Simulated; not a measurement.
# Electron bands of TiSe₂

A single layer of TiSe₂ with a hexagonal cell, 3.1 Å from its lowest to its highest nuclei, with a = 3.540 Å in the plane. These bands were calculated with the PBE functional (a plane-wave cutoff of 420 eV and 9 × 9 × 1 k-points). Zero is the Fermi level.

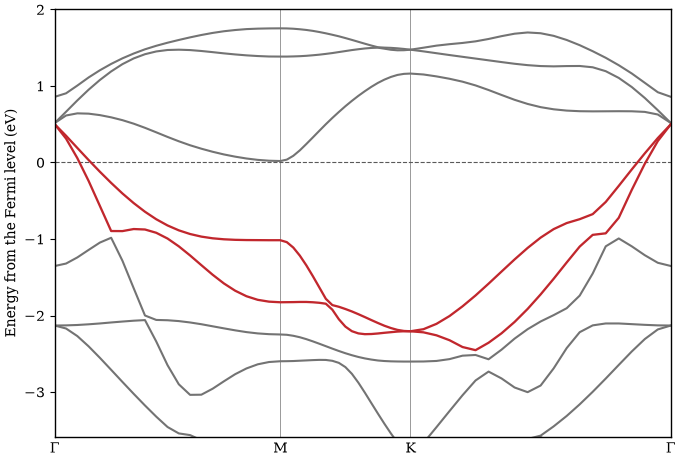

Two bands cross the Fermi level on these lines, so there is no gap. The lowest of them runs from −2.45 eV between K and Γ (about 25 % of the way from K) to 0.50 eV at Γ. Another, higher up, runs from −2.21 eV at K to 0.50 eV at Γ. The run leaves out spin–orbit coupling, which splits some of these bands by up to a few tenths of an eV.

Measured cost: 3 s on 4 threads of Intel Xeon 6975P-C (Granite Rapids), shared host (SCF and bands, PBE, TiSe2, 3 atoms, k-mesh 9×9×1, cutoff 420 eV).
